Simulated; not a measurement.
# Single-point calculation, with input and output: TiOs

TiOs (2 atoms in the cell), computed with DFT, PBEsol, all-electron LAPW, scalar-relativistic; levels and slopes on a fine mesh, independent-particle optical spectra, no spin polarisation.

The structure derives from an entry of the Crystallography Open Database. Figures and captions count atoms from 1; the log counts them from 0 in places.

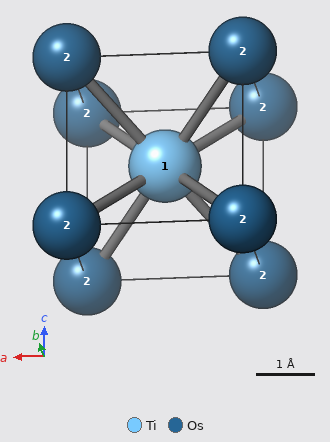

*The structure (ball-and-stick view of the cell of the calculation, seen at an oblique angle; atoms are numbered from 1 in the order of the input).*

Input
```yaml
crystal:
  lattice:
    - [3.06178052691, 0.0, 0.0]
    - [0.0, 3.06178052691, 0.0]
    - [0.0, 0.0, 3.06178052691]
  atoms:
    - { symbol: Ti, position: [0.5, 0.5, 0.5] }
    - { symbol: Os, position: [0.0, 0.0, 0.0] }
kpoints:
  mp_grid: { grid: [12, 12, 12] }
scf:
  occupations: { method: fermi_dirac, width: 0.1 }
hamiltonian:
  xc: pbesol
  pseudopotentials: { kind: all_electron, lapw: { basis_error: 0.001 } }
output:
  forces: true
  stress: true
  eigenvalues: true
  eigenstates:
    nscf_kmesh: { grid: [20, 20, 20] }
    de_dk: true
    e_range: [-14, 14]
  optics:
    e_range: [0, 25]
    de: 0.2
    sigma: 0.2
    bands: { spectra_wanted_up_to: 25 }
    nscf_kmesh: { grid: [20, 20, 20] }
    drude_damping: 0.03
checkpoint:
  write: ck
  write_wavefunctions: false
```

Run on 1 thread of Arm Neoverse V2, 128 GiB of memory available, shared host.

Launched with:
```bash
dft run input.yaml --threads 1 --pin off --max-ram 3072MiB --backend cpu --events-out ev --progress --plain --runs-dir out
```

What the program printed
```
LAPW: plane waves up to 8.552 Å⁻¹, error target 1.0e-3 eV per atom; small_component_spin mean_spin; Ti in spheres of 1.284 Å, 12 of its electrons in bands, Dirac shells []; Os in spheres of 1.368 Å, 40 of its electrons in bands, Dirac shells [] (how accurate: hamiltonian.pseudopotentials.lapw.basis_error, Limitations)
Engine: dft, aarch64-unknown-linux-gnu
Pseudopotentials: kind: all_electron
Pseudopotential: Ti, LAPW, valence charge 12, lapw/all_electron/scalar/gaussian/Ti, Koelling and Harmon's equation, gaussian nucleus
Pseudopotential: Os, LAPW, valence charge 40, lapw/all_electron/scalar/gaussian/Os, Koelling and Harmon's equation, gaussian nucleus
Functional definition: PBEsol
  exchange = pbesol_x
  correlation = pbesol_c
Crystal: 2 atoms, lattice volume = 28.703 Å³
Basis set: ecut = 278.61730290849147 eV, 305 PW (Γ), exchange–correlation at level 2
Bands: 32, of which v1, the nominal top of the filled ones, is band 26 counted from 1 (25 counted from 0)
Symmetry: 48 space group operations
Space group: Pm-3m (ITA 221), of the structure as read, at distance tolerance 3.1e-5 Å
k-points: 84 of 1728
Non-local potential: Ti, projectors of the file, none
Non-local potential: Os, projectors of the file, none
Initial density: superposition of atomic densities (chi_scale 0.1, normalization cell, long waves kept (reshape's long-wave potential 0.00 eV rms))
Initial wavefunctions: plane waves of lowest kinetic energy (no species holds an atomic orbital)
Functional: x = pbesol(κ = 0.804, μ = 0.12345679012345678), c = pbesol(β = 0.046)
iter 1 solved again at ethr=6.05e-4 eV; its pass at ethr=1.00e-1 eV (dr2=3.14e-1 eV) is discarded
SCF iter   1: F=—  HF=-492501.946642 eV  |F-HF|=—  |Δ(HF+E_count)|=         —  Δρ=3.64e-2  dr2=3.15e-1  ethr=6.05e-4  ⟨swp⟩=2.4  Hψ=17113  notcnv=0
preconditioner: auto → Kerker (q_TF=auto, 3.012 Å⁻¹)  [metal: Δε(μ)=0.076 eV  Ē_g=6.643 eV  σ=0.100 eV  W_gap=0.18  n_scr=18 (ndim 8)  ℏωp=24.0 eV  f_vac=0.000  D(μ)=0.27/eV (n_scr^D=0)]
SCF iter   2: F=—  HF=-492501.504118 eV  |F-HF|=—  |Δ(HF+E_count)|=   4.43e-1  Δρ=1.99e-2  dr2=1.33e-1  ethr=6.05e-4  ⟨swp⟩=2.1  Hψ=8487  notcnv=0
SCF iter   3: F=—  HF=-492501.499877 eV  |F-HF|=—  |Δ(HF+E_count)|=   4.24e-3  Δρ=2.19e-2  dr2=2.22e-1  ethr=2.57e-4  ⟨swp⟩=2.0  Hψ=8441  notcnv=0
SCF iter   4: F=—  HF=-492501.448044 eV  |F-HF|=—  |Δ(HF+E_count)|=   5.18e-2  Δρ=1.10e-2  dr2=4.53e-2  ethr=2.57e-4  ⟨swp⟩=2.0  Hψ=7597  notcnv=0
SCF iter   5: F=—  HF=-492501.440557 eV  |F-HF|=—  |Δ(HF+E_count)|=         —  Δρ=4.11e-3  dr2=5.85e-3  ethr=8.70e-5  ⟨swp⟩=2.0  Hψ=7942  notcnv=0
the basis was enlarged: its passes take 797.0 KiB over the memory plan, 1 of 1 planned eigensolver slots
iter 6 solved again at ethr=9.79e-7 eV; its pass at ethr=1.12e-5 eV (dr2=5.09e-4 eV) is discarded
SCF iter   6: F=—  HF=-492501.440362 eV  |F-HF|=—  |Δ(HF+E_count)|=   1.95e-4  Δρ=1.38e-3  dr2=5.09e-4  ethr=9.79e-7  ⟨swp⟩=2.0  Hψ=13512  notcnv=0
SCF iter   7: F=—  HF=-492501.440442 eV  |F-HF|=—  |Δ(HF+E_count)|=   7.99e-5  Δρ=6.14e-4  dr2=1.87e-4  ethr=9.78e-7  ⟨swp⟩=2.0  Hψ=8016  notcnv=0
SCF iter   8: F=—  HF=-492501.440407 eV  |F-HF|=—  |Δ(HF+E_count)|=   3.52e-5  Δρ=1.20e-4  dr2=5.90e-6  ethr=3.60e-7  ⟨swp⟩=2.0  Hψ=8016  notcnv=0
SCF iter   9: F=—  HF=-492501.440406 eV  |F-HF|=—  |Δ(HF+E_count)|=   5.09e-7  Δρ=2.65e-5  dr2=3.34e-7  ethr=1.13e-8  ⟨swp⟩=2.0  Hψ=8016  notcnv=0
SCF iter  10: F=—  HF=-492501.440406 eV  |F-HF|=—  |Δ(HF+E_count)|=   4.33e-8  Δρ=4.73e-6  dr2=1.05e-8  ethr=6.41e-10  ⟨swp⟩=2.0  Hψ=8016  notcnv=0
SCF iter  11: F=—  HF=-492501.440406 eV  |F-HF|=—  |Δ(HF+E_count)|=   2.68e-9  Δρ=1.55e-6  dr2=1.09e-9  ethr=2.03e-11  ⟨swp⟩=2.0  Hψ=8016  notcnv=0
SCF iter  12: F=—  HF=-492501.440406 eV  |F-HF|=—  |Δ(HF+E_count)|=  1.75e-10  Δρ=3.13e-7  dr2=1.96e-11  ethr=5.28e-12 (applied; sched 2.09e-12)  ⟨swp⟩=2.0  Hψ=8016  notcnv=0
SCF iter  13: F=-492501.440406 eV  HF=-492501.440406 eV  |F-HF|=3.49e-10  |Δ(HF+E_count)|=  5.82e-11  Δρ=1.47e-7  dr2=9.19e-12  ethr=5.28e-12 (applied; sched 1.00e-12)  ⟨swp⟩=2.0  Hψ=8016  notcnv=0
SCF 1 converged in 13 iterations: F = -492501.440406 eV  dr2 = 9.19e-12
```

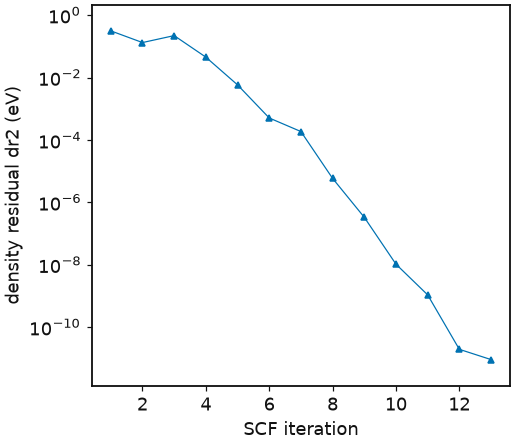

*Convergence of the self-consistent field: density residual dr2 against the SCF iteration.*

The residual falls almost steadily, with no more than small rises.

```
NSCF: frozen V_eff on 286 k-points
NSCF: frozen V_eff on 286 k-points
SCF converged after 13 iterations
Free energy (F): -492501.440406 eV
Harris-Foulkes:  -492501.440406 eV  (|F-HF|=3.49e-10)
Internal energy: -492501.428554 eV  (E = F + TS)
E sigma→0 (E₀):  -492501.434480 eV
Entropy (-TS):   -0.011852 eV (-5.926 meV/atom)
Fermi energy:    24.112073 eV
--- Per-component energies (eV) ---
  E_band       = -2857.483724
  E_kinetic    = 552543.983719
  E_xc         = -10247.256852
  E_electrostatic = -1034798.155421  (all electrons and nuclei)
  E_smearing   = -0.011852  (= −TS)
  E_closure    = 0.000000  (closes the sum)
  E_atoms      = -492480.820586  (free atoms, spherical and without spin; not in F)
  Σ components = -492501.440406   (vs F -492501.440406, Δ=0.00e0)
  Basis errors (estimates in eV, not in F): energy 2.1e-4 per atom: plane waves 1.7e-4 (9.0e-5 summed), levels above the bands 4.8e-36, relativity 3.3e-8, radial functions 3.4e-5, core shells 8.0e-7; eigenvalues (radial functions only) 1.7e-6; not estimated: angular momenta, meshes, grids; target (lapw.basis_error) 1.0e-3; muffin-tin radii Ti 1.284 Å, Os 1.368 Å
--- Forces (eV/Å), atoms counted from 1 ---
  atom   1  Ti    -0.00000000    -0.00000000     0.00000000
  atom   2  Os    -0.00000000     0.00000000     0.00000000
  max |Σ_I F_I| component: 8.68e-30 eV/Å
--- Stress (GPa, compression-positive) ---
       -0.008046      -0.000000       0.000000
       -0.000000      -0.008046       0.000000
        0.000000       0.000000      -0.008046
  P = ⅓ Tr σ = -0.0080 GPa (-0.080 kbar)
--- Band table (eV; the first three rows and the last of 84) ---
  k-point 0: bands = ["-242.6679", "-242.6679", "-242.5964", "-242.5964", "-242.5964", "-61.7932", "-32.5350", "-22.4143", "-22.4143", "-22.4143", "-22.3748", "-22.3748", "-22.3748", "-22.3241", "-21.1564", "-21.1564", "-21.1564", "-8.7877", "-8.7877", "-8.7877", "15.5169", "18.7160", "18.7160", "22.7868", "22.7868", "22.7868", "26.0357", "26.0357", "27.9359", "27.9359", "27.9359", "33.1727"]
  k-point 1: bands = ["-242.6679", "-242.6679", "-242.5964", "-242.5964", "-242.5964", "-61.7927", "-32.5338", "-22.4145", "-22.4143", "-22.4143", "-22.3748", "-22.3748", "-22.3748", "-22.3241", "-21.1663", "-21.1551", "-21.1551", "-8.8066", "-8.7880", "-8.7880", "15.6722", "18.7895", "18.8354", "22.7577", "22.7577", "22.8441", "25.8749", "26.0920", "27.5898", "27.5898", "27.8403", "32.6341"]
  k-point 2: bands = ["-242.6679", "-242.6679", "-242.5964", "-242.5964", "-242.5964", "-61.7916", "-32.5306", "-22.4151", "-22.4142", "-22.4142", "-22.3749", "-22.3746", "-22.3746", "-22.3242", "-21.1932", "-21.1515", "-21.1515", "-8.8580", "-8.7887", "-8.7887", "16.1188", "19.0052", "19.1721", "22.6835", "22.6835", "23.0116", "25.4271", "26.2443", "26.8382", "26.8382", "27.5692", "31.3710"]
  k-point 83: bands = ["-242.6679", "-242.6679", "-242.5964", "-242.5964", "-242.5964", "-61.7750", "-32.4646", "-22.4170", "-22.4170", "-22.4170", "-22.3733", "-22.3733", "-22.3733", "-22.3245", "-21.2836", "-21.2836", "-21.2836", "-9.0087", "-9.0087", "-9.0087", "20.4083", "20.4083", "20.4083", "22.5515", "22.5515", "22.5515", "25.5191", "25.5191", "27.2343", "27.2343", "31.0070", "34.0610"]
--- Fermi surface from the table of eigenstates, both spin states counted (twice the sheets' area in a run without spin) ---
  How far the three rows differ hints at the mesh's error and does not bound it.
  reading                E - E_F (eV)   area (Å⁻²)  resistivity times mean free path along x, y, z (Ω·m²), under one mean free path over the surface
  by tetrahedra                0.0238       15.975  1.9138e-15  1.9138e-15  1.9138e-15
  by the states' slopes        0.0431       16.956  1.8030e-15  1.8030e-15  1.8030e-15
  on every second point       -0.0004       13.166  2.3220e-15  2.3220e-15  2.3220e-15
```

Summary

- outcome: converged
- space group (tolerance 0.01 Å): Pm-3m (221)
- electrons in bands (core shells apart): 52
- free energy: −492501.4404 eV
- Fermi energy: 24.112 eV
- pressure: −0.01 GPa
- largest force (length of the vector): under 0.001 eV/Å
- wall time: 3.7 min
- peak memory: 0.58 GiB

Warnings of the run: the optical spectrum is taken on partly filled bands. Spin–orbit coupling is left out, which matters for Os.
